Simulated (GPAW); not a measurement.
Consider LiPF6 (R-3).

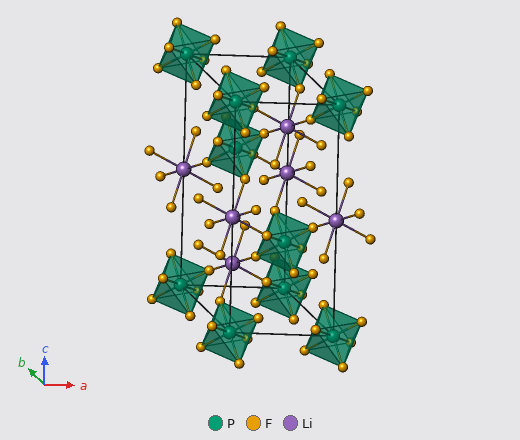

The structure (phosphorus teal, fluorine orange, lithium purple). Some periodic images of atoms are drawn too.

```xyz
8
Lattice="2.4013 1.3864 4.1538 -2.4013 1.3864 4.1538 0.0000 -2.7727 4.1538" Properties=species:S:1:pos:R:3 pbc="T T T"
P     0.0000    0.0000    0.0000
F     0.5022   -1.5523    5.0858
F     1.0933    1.2111    5.0858
F    -1.5955    0.3412    5.0858
F    -1.0933   -1.2111    7.3755
F     1.5955   -0.3412    7.3755
F    -0.5022    1.5523    7.3755
Li    0.0000    0.0000    6.2307
```

Absorber: atom 1, with 6 F at 1.62 Å (octahedral, site symmetry -3). Method: GPAW, LDA, full core hole (charged cell), 8-atom cell with 4.8 Å between holes, 7×7×7 k points, dipole transitions, Gaussian full width 0.9 eV up to 4 eV, rising linearly to 3.5 eV at 25 eV.

Q: Predict the near-edge structure at the P K edge.

Main maxima up to 24 eV above the zero (height): 4.6 eV (13.94). A K edge sees empty p states on the absorber. The total-energy difference plus the lowest empty eigenvalue puts the zero at 2155.13 eV. One term is added: -15.84 eV, since the hole is spin-paired here and a spin-polarised one costs that much less in the free atom (computed apart). The photon energy is then 2139.29 eV. The functional and the charged cell's background leave an error in such absolute values: in the free atom LDA prices this hole 8.5 eV below PBE (computed apart), and PBE is itself good to a few eV.

The P K spectrum (energy from the lowest empty level; intensity scaled to a mean of 1 over the first 20 eV; polarised curves are means over the symmetry-equivalent atoms):

```tsv
E (eV)	isotropic	ε ⊥ c	ε ∥ c
-2.0	0.00	0.00	0.00
-0.5	0.00	0.00	0.00
1.0	0.00	0.00	0.00
2.5	0.00	0.00	0.00
4.0	6.50	6.75	5.99
5.5	2.30	2.32	2.26
7.0	0.30	0.35	0.20
8.5	0.33	0.30	0.39
10.0	0.41	0.36	0.50
11.5	0.19	0.21	0.14
13.0	0.09	0.09	0.07
14.5	0.17	0.18	0.14
16.0	0.20	0.22	0.18
17.5	0.24	0.26	0.20
19.0	0.23	0.26	0.18
20.5	0.19	0.18	0.21
22.0	0.22	0.19	0.28
23.5	0.26	0.23	0.33
25.0	0.32	0.29	0.40
26.5	0.39	0.38	0.43
28.0	0.45	0.48	0.40
29.5	0.43	0.47	0.35
31.0	0.34	0.37	0.30
```

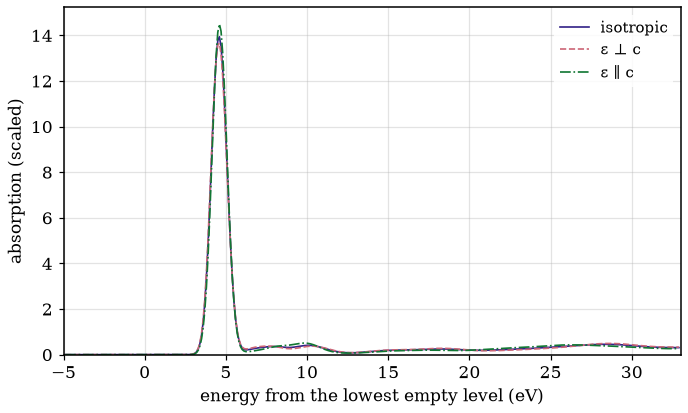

The P K edge.

The holes are only 4.8 Å apart, so the shape is probably not converged with cell size; no larger cell was run here. The mesh is coarse (0.26 Å⁻¹ between points), so small maxima may be mesh ripples. The structure is a computed Materials Project entry and may be a hypothetical form.

Measured cost of the runs behind these results (GPAW, LDA, LiPF6, 8 atoms, cutoff 500 eV), all on 4 MPI ranks of AMD EPYC 9R14 (Zen 4), shared host:

| run | k-mesh | spectrum's k-mesh | empty bands | core hole | wall time |
| --- | --- | --- | --- | --- | --- |
| SCF | 6×6×6 | – | – | – | 27 s |
| core-level spectrum | 5×5×5 | 7×7×7 | 53 | FCH | 57 s |

[Banner, clock and machine lines of the logs are left out without a mark of their own.]

[Logs are printed without paths, hosts, clocks, repeated set-up lines and the standing remarks that a program may print on its own settings, such as how far it seeks lower states.]

[Hosts, paths, dates, database ids (printed as entryN), source tags and the programs' standing remarks are cut or masked in the printed files.]

[Lists of maxima count a maximum above −3 eV only where it reaches 4 % of the highest in the window and stands out from its surroundings by 2 % of it (1.5 % where it reaches 55 %); shoulders and weaker maxima are passed over, and of the rest the first, up to two pre-edge ones and the few strongest are named.]
